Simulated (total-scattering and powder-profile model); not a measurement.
# How small crystallites broaden the lines of PbRuO₃

PbRuO₃ (space group Pm3̄m, No. 221); a = 4.000 Å (computed by DFT). The lines were simulated for Cu Kα₁ radiation with everything equal but the crystallites: large ones, ones of 50 nm and 8 nm, and ones with a microstrain of 0.1 %. The left panel shows the shape that the simulation gives one line, without its neighbours; the right one shows the widths of all lines.

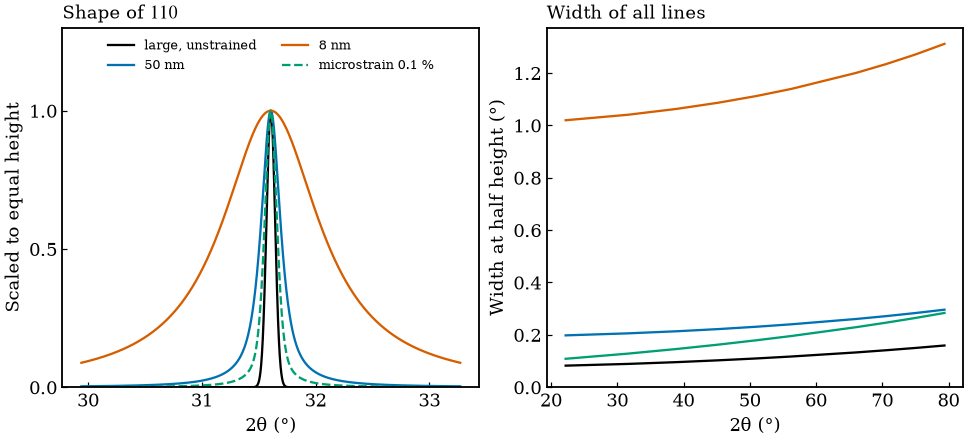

(110) at 31.6° is 0.089° wide for large, unstrained crystallites, which is the instrument's share, and 1.040° for crystallites of 8 nm. Scherrer's formula D = 0.9λ/(β cos θ), with the difference of 0.952° as β, gives 8.7 nm against the 8 nm put in; the two widths don't simply add, since the instrument's part is Gaussian and that of the size Lorentzian. Microstrain, a spread of the lattice constants, broadens lines by 4ε tan θ and so acts most at high angles (0.109° to 0.284° wide over this range at 0.1 %), while the size broadens them by 1/cos θ, nearly evenly at low angles. That difference tells the two apart. Whether PbRuO₃ takes this structure at room conditions isn't tested here.
